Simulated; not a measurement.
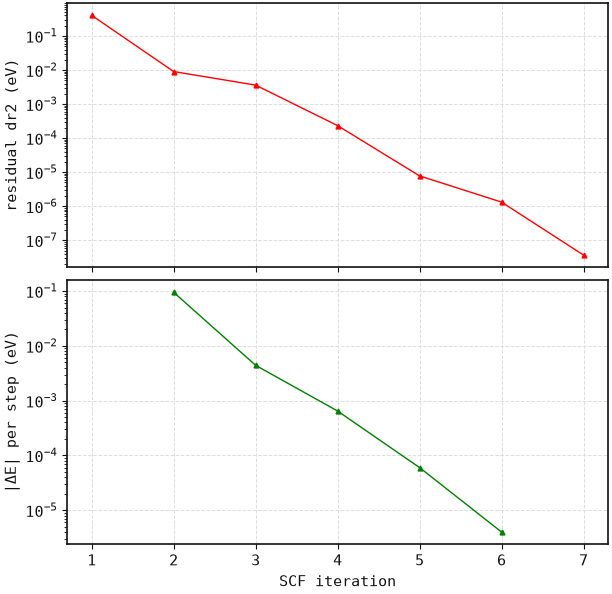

The plot shows the SCF iterations of a calculation: density residual dr2, step-to-step change of the Harris–Foulkes energy. Energy differences below 3 × 10⁻⁶ eV aren't drawn. The starting density is a sum of atomic densities corrected by a trained network.

Na3AlAs2 (12 atoms in the cell), run with an electronic-structure code.

```
crystal:
  lattice:
    - [-3.4955802624, 6.8440756315, 3.1101352683]
    - [3.4955802624, -6.8440756315, 3.1101352683]
    - [3.4955802624, 6.8440756315, -3.1101352683]
  atoms:
    - { symbol: Na, position: [0.3107038822, 0.3136416911, 0.6243455733] }
    - { symbol: Na, position: [0.6892961178, 0.6863583089, 0.3756544267] }
    - { symbol: Na, position: [0.1892961178, 0.8136416911, 0.0029378089] }
    - { symbol: Na, position: [0.8107038822, 0.1863583089, 0.9970621911] }
    - { symbol: Na, position: [0.25, 0.75, 0.5] }
    - { symbol: Na, position: [0.75, 0.25, 0.5] }
    - { symbol: Al, position: [0.75, 0.75, 0.0] }
    - { symbol: Al, position: [0.25, 0.25, 0.0] }
    - { symbol: As, position: [0.8964015956, 0.7984444328, 0.6948460284] }
    - { symbol: As, position: [0.1035984044, 0.2015555672, 0.3051539716] }
    - { symbol: As, position: [0.6035984044, 0.2984444328, 0.9020428372] }
    - { symbol: As, position: [0.3964015956, 0.7015555672, 0.0979571628] }
basis:
  ecutwfc: 420
kpoints:
  mp_grid: { grid: [6, 6, 6] }
hamiltonian:
  xc: pbe
scf:
  occupations: { method: gaussian, width: 2.0 }
  max_iter: 50
output:
  forces: true
  eigenvalues: true
  stress: true
```

Command:
```bash
dft run input.yaml --threads 1 --pin off --max-ram 2560MiB --backend cpu --events-out ev --progress --plain --runs-dir out
```

### How did this run end?

It converged, after 7 iterations. The residual falls at every step.

### Read the residual at the first and at the last step drawn.

It starts near 0.4 and ends near 4 × 10⁻⁸ eV.

### Is anything amiss with this input?

The input holds a fault (a smearing of electronvolts). The SCF closed all the same, which doesn't make the results meaningful for the real system.

The run behind this (12 atoms in its input) took 82 s of wall time on one thread of Arm Neoverse V1, with a peak memory of 1.2 GiB. The host was shared, so the time is rough. The program was a development build.
